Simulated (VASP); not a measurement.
# A VASP study of Fe5SiB2 (rev-vdW-DF2): structure first, properties next

What structure and properties does rev-vdW-DF2 give Fe5SiB2, and how near are they to the measured ones? The steps: full relaxation (rev-vdW-DF2), second relaxation, single point with fields (rev-vdW-DF2), bands along the symmetry lines (rev-vdW-DF2), total and projected DOS (rev-vdW-DF2), field gradients at the nuclei (rev-vdW-DF2) and independent-particle dielectric function (rev-vdW-DF2). The start is a computed cell from the Materials Project.

Calculated with VASP 6.6.1; rev-vdW-DF2, spin-polarised from a ferromagnetic start; plane waves and PAW (Fe, Si, B).

**Measured values to reproduce.**

For Fe5SiB2, tetragonal Cr5B3 type (solid-state reacted polycrystal, 20 K), “Magnetic and structural properties of ferromagnetic Fe5PB2 and Fe5SiB2 and effects of Co and Mn substitutions” (2015, arxiv:1509.02544) gives, by powder XRD, Rietveld: lattice constant a (a at 20 K) 5.5412 ± 0.0001 Å [below the spin reorientation near 170 K]; lattice constant c (c at 20 K) 10.339 ± 0.0002 Å [below the spin reorientation near 170 K; c shows negative thermal expansion].

## 1. Starting point

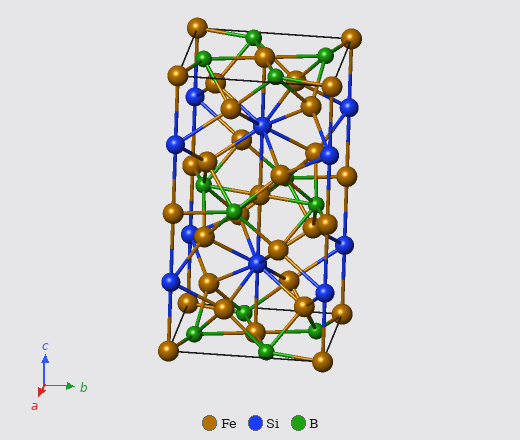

The starting structure, seen slightly off an axis (iron orange, silicon blue, boron green). This picture shows the conventional cell, with its axes. Some periodic images of atoms are drawn too.

As a file:

```xyz
16
Lattice="-2.7548 2.7548 5.1398 2.7548 -2.7548 5.1398 2.7548 2.7548 -5.1398" Properties=species:S:1:pos:R:3 pbc="T T T"
Fe    0.9304    3.6851   -1.4000
Fe    1.8244   -0.9304    3.7397
Fe    1.8244    0.9304   -1.4000
Fe    0.9304    1.8244    3.7397
Fe    1.8244   -0.9304    6.5398
Fe    0.9304    3.6851    1.4000
Fe    0.9304    1.8244    6.5398
Fe    1.8244    0.9304    1.4000
Fe    0.0000    0.0000    5.1398
Fe    0.0000    0.0000    0.0000
Si    0.0000    0.0000    2.5699
Si    0.0000    0.0000    7.7097
B    -0.6587    2.0961    5.1398
B     3.4134    0.6587    0.0000
B     0.6587    2.0961    0.0000
B     2.0961    0.6587    5.1398
```

## 2. Full relaxation (rev-vdW-DF2)

Properties are meant for the cell that this level of theory prefers, so cell and atoms are relaxed first (ISIF = 3) until forces and stress are small; EDIFFG sets the threshold. rev-vdW-DF2 revises the exchange of vdW-DF2 for solids. LUSE_VDW switches on a nonlocal correlation term for dispersion.

INCAR

```
SYSTEM = Fe5SiB2
PREC = Accurate
ENCUT = 420
EDIFF = 1E-06
NELM = 100
ISMEAR = 1
SIGMA = 0.2
LREAL = .FALSE.
ALGO = Normal
GGA = MK
AGGAC = 0
LUSE_VDW = .TRUE.
PARAM1 = 0.1234
PARAM2 = 0.711357
ZAB_VDW = -1.8867
LASPH = .TRUE.
NBANDS = 92
ISPIN = 2
MAGMOM = 3 3 3 3 3 3 3 3 3 3 0 0 0 0 0 0
LMAXMIX = 4
LORBIT = 11
LWAVE = .FALSE.
LCHARG = .FALSE.
KPAR = 8
IBRION = 2
NSW = 60
ISIF = 3
EDIFFG = -0.01
```

POSCAR

```
Fe5SiB2
1.0
   -2.7547555000      2.7547555000      5.1397690000
    2.7547555000     -2.7547555000      5.1397690000
    2.7547555000      2.7547555000     -5.1397690000
Fe Si B
10 2 4
Direct
    0.5326680000      0.0326680000      0.8377270000
    0.1949410000      0.6949410000      0.1622730000
    0.0326680000      0.1949410000      0.5000000000
    0.6949410000      0.5326680000      0.5000000000
    0.4673320000      0.9673320000      0.1622730000
    0.8050590000      0.3050590000      0.8377270000
    0.9673320000      0.8050590000      0.5000000000
    0.3050590000      0.4673320000      0.5000000000
    0.5000000000      0.5000000000      0.0000000000
    0.0000000000      0.0000000000      0.0000000000
    0.2500000000      0.2500000000      0.0000000000
    0.7500000000      0.7500000000      0.0000000000
    0.8804470000      0.3804470000      0.2608940000
    0.1195530000      0.6195530000      0.7391060000
    0.3804470000      0.1195530000      0.5000000000
    0.6195530000      0.8804470000      0.5000000000
```

KPOINTS

```
Automatic mesh
0
Gamma
6 6 6
0 0 0
```

Potentials, in the order of the species: Fe, Si and B (PBE family, release 64).

Run with:

```sh
mpirun -np 8 vasp_std
```

What it wrote:

```text
[banner, memory and clock lines left out]
running    8 mpi-ranks, on    1 nodes
 distrk:  each k-point on    1 cores,    8 groups
 distr:  one band on    1 cores,    1 groups

 POSCAR found type information on POSCAR FeSiB
 POSCAR found :  3 types and      16 ions
|                                                                             |
|           W    W    AA    RRRRR   N    N  II  N    N   GGGG   !!!           |
|           W    W   A  A   R    R  NN   N  II  NN   N  G    G  !!!           |
|           W    W  A    A  R    R  N N  N  II  N N  N  G       !!!           |
|           W WW W  AAAAAA  RRRRR   N  N N  II  N  N N  G  GGG   !            |
|           WW  WW  A    A  R   R   N   NN  II  N   NN  G    G                |
|           W    W  A    A  R    R  N    N  II  N    N   GGGG   !!!           |
|                                                                             |
|     For optimal performance we recommend to set                             |
|       NCORE = 2 up to number-of-cores-per-socket                            |
|     NCORE specifies how many cores store one orbital (NPAR=cpu/NCORE).      |
|     This setting can greatly improve the performance of VASP for DFT.       |
|     The default, NCORE=1 might be grossly inefficient on modern             |
|     multi-core architectures or massively parallel machines. Do your        |
|     Unfortunately you need to use the default for GW and RPA                |
|     calculations (for HF NCORE is supported but not extensively tested      |
|     yet).                                                                   |
|                                                                             |

|                                                                             |
|               ----> ADVICE to this user running VASP <----                  |
|                                                                             |
|     You have switched on vdW-DFT.                                           |
|     This routine was written and supplied by Jiri Klimes. We recommend      |
|     that you carefully read and cite the following publications:            |
|       J. Klimes, D.R. Bowler, A. Michelides                                 |
|          J. Phys.: Cond Matt. 22 022201 (2010)                              |
|       J. Klimes, D.R. Bowler, A. Michelides                                 |
|          Phys. Rev. B. 83, 195131 (2011)                                    |
|     and references therein.                                                 |
|                                                                             |

|                                                                             |
|               ----> ADVICE to this user running VASP <----                  |
|                                                                             |
|     You enforced a specific xc type in the INCAR file but a different       |
|     [... a line on the potential file left out ...]
|     I HOPE YOU KNOW WHAT YOU ARE DOING!                                     |
|                                                                             |

 LDA part: xc-table for (Slater+PW92), standard interpolation
 POSCAR, INCAR and KPOINTS ok, starting setup
 FFT: planning ... GRIDC
 FFT: planning ... GRID_SOFT
 FFT: planning ... GRID
 WAVECAR not read
 entering main loop
       N       E                     dE             d eps       ncg     rms          rms(c)
DAV:   1     0.822986241801E+03    0.82299E+03   -0.33088E+04 11104   0.113E+03
DAV:   2    -0.212900954118E+02   -0.84428E+03   -0.76913E+03 11040   0.299E+02
DAV:   3    -0.118050591199E+03   -0.96760E+02   -0.82380E+02 11544   0.122E+02
DAV:   4    -0.122965913258E+03   -0.49153E+01   -0.48029E+01 13584   0.298E+01
DAV:   5    -0.123060539499E+03   -0.94626E-01   -0.94481E-01 13240   0.358E+00    0.522E+01
DAV:   6    -0.115071120438E+03    0.79894E+01   -0.11839E+02 14012   0.109E+02    0.435E+01
DAV:   7    -0.117706128067E+03   -0.26350E+01   -0.65334E+01 13036   0.113E+02    0.588E+01
DAV:   8    -0.100918404761E+03    0.16788E+02   -0.24826E+01 14676   0.724E+01    0.997E+00
DAV:   9    -0.101053137899E+03   -0.13473E+00   -0.35759E+00 12980   0.100E+01    0.447E+00
DAV:  10    -0.100949547897E+03    0.10359E+00   -0.27316E-01 14696   0.497E+00    0.272E+00
DAV:  11    -0.100920563133E+03    0.28985E-01   -0.74288E-02 14420   0.306E+00    0.130E+00
DAV:  12    -0.100918930269E+03    0.16329E-02   -0.20794E-02 12552   0.832E-01    0.581E-01
DAV:  13    -0.100918592308E+03    0.33796E-03   -0.27168E-03 18248   0.603E-01    0.319E-01
DAV:  14    -0.100918563525E+03    0.28783E-04   -0.83467E-04 12992   0.228E-01    0.159E-01
DAV:  15    -0.100918556327E+03    0.71983E-05   -0.14010E-04 14288   0.748E-02    0.720E-02
DAV:  16    -0.100918542832E+03    0.13495E-04   -0.30217E-05 15208   0.587E-02    0.213E-02
DAV:  17    -0.100918542200E+03    0.63161E-06   -0.57990E-06 13472   0.137E-02
   1 F= -.10091854E+03 E0= -.10091966E+03  d E =-.100919E+03  mag=    16.3510
 curvature:   0.00 expect dE= 0.000E+00 dE for cont linesearch  0.000E+00
 trial: gam= 0.00000 g(F)=  0.120E-02 g(S)=  0.174E+00 ort = 0.000E+00 (trialstep = 0.100E+01)
 search vector abs. value=  0.175E+00
 bond charge predicted
       N       E                     dE             d eps       ncg     rms          rms(c)
DAV:   1    -0.102235985408E+03   -0.13174E+01   -0.19004E+01 12008   0.343E+01    0.112E+01
DAV:   2    -0.101614384009E+03    0.62160E+00   -0.55099E+00 13024   0.260E+01    0.907E+00
DAV:   3    -0.101588140006E+03    0.26244E-01   -0.26186E+00 13236   0.208E+01    0.122E+01
DAV:   4    -0.100944887098E+03    0.64325E+00   -0.14307E+00 13084   0.155E+01    0.196E+00
DAV:   5    -0.100933147954E+03    0.11739E-01   -0.12946E-01 13436   0.209E+00    0.102E+00
DAV:   6    -0.100919599632E+03    0.13548E-01   -0.14681E-02 14784   0.109E+00    0.445E-01
DAV:   7    -0.100919264351E+03    0.33528E-03   -0.18777E-03 12468   0.230E-01    0.215E-01
DAV:   8    -0.100919275239E+03   -0.10888E-04   -0.25735E-04 17600   0.134E-01    0.106E-01
DAV:   9    -0.100919259317E+03    0.15922E-04   -0.20733E-04 12200   0.139E-01    0.301E-02
DAV:  10    -0.100919265002E+03   -0.56852E-05   -0.16742E-05 12648   0.326E-02    0.114E-02
DAV:  11    -0.100919264638E+03    0.36346E-06   -0.11917E-06  6692   0.113E-02
   2 F= -.10091926E+03 E0= -.10091993E+03  d E =-.722439E-03  mag=    15.0932
[...]
3 F= -.10096317E+03 E0= -.10096418E+03  d E =-.446239E-01  mag=    15.7132
[...]
4 F= -.10096509E+03 E0= -.10096622E+03  d E =-.192350E-02  mag=    15.6979
[...]
5 F= -.10096635E+03 E0= -.10096765E+03  d E =-.318814E-02  mag=    15.6742
[...]
6 F= -.10096756E+03 E0= -.10096886E+03  d E =-.120080E-02  mag=    15.6380
[...]
7 F= -.10096781E+03 E0= -.10096915E+03  d E =-.145761E-02  mag=    15.6050
 curvature:  -1.43 expect dE=-0.185E-03 dE for cont linesearch -0.813E-05
 ZBRENT: interpolating
 opt :   2.0875  next Energy=  -100.967820 (dE=-0.147E-02)
 bond charge predicted
       N       E                     dE             d eps       ncg     rms          rms(c)
DAV:   1    -0.100967796145E+03    0.15913E-04   -0.86889E-03 11808   0.250E-01    0.433E-02
DAV:   2    -0.100967823111E+03   -0.26967E-04   -0.13026E-04 16168   0.730E-02    0.454E-02
DAV:   3    -0.100967827194E+03   -0.40824E-05   -0.55041E-05 12692   0.101E-01    0.473E-02
DAV:   4    -0.100967818301E+03    0.88923E-05   -0.15657E-05 12624   0.543E-02    0.728E-03
DAV:   5    -0.100967817009E+03    0.12921E-05   -0.17650E-06  7196   0.840E-03    0.381E-03
DAV:   6    -0.100967816998E+03    0.11144E-07   -0.53122E-07  5756   0.520E-03
   8 F= -.10096782E+03 E0= -.10096915E+03  d E =-.146277E-02  mag=    15.6102
 curvature:  -1.49 expect dE=-0.142E-03 dE for cont linesearch -0.531E-06
 trial: gam= 0.16173 g(F)=  0.488E-04 g(S)=  0.469E-04 ort =-0.270E-04 (trialstep = 0.136E+01)
 search vector abs. value=  0.140E-03
 reached required accuracy - stopping structural energy minimisation
```

Elapsed: 22 min, on 8 MPI ranks of Intel Xeon 6975P-C (Granite Rapids), shared host; peak memory 10 GiB.

Lines that name or quote the potential files are left out of all logs, and their timing lines are given in words.

[end of part 1 of 8]

[Lines on the potential files, build, host, timing and source positions are cut from VASP's logs without a mark.]

[Logs are printed without paths, hosts, clocks, repeated set-up lines and the standing remarks that a program may print on its own settings, such as how far it seeks lower states.]

[Hosts, paths, dates, database ids (printed as entryN), source tags and the programs' standing remarks are cut or masked in the printed files.]

[A measured line is paired with the nearest computed mode of its activity, which favours agreement.]

[In band tables of VASP the shares of atoms and orbitals are scaled to a sum of 1 inside the atoms' spheres.]
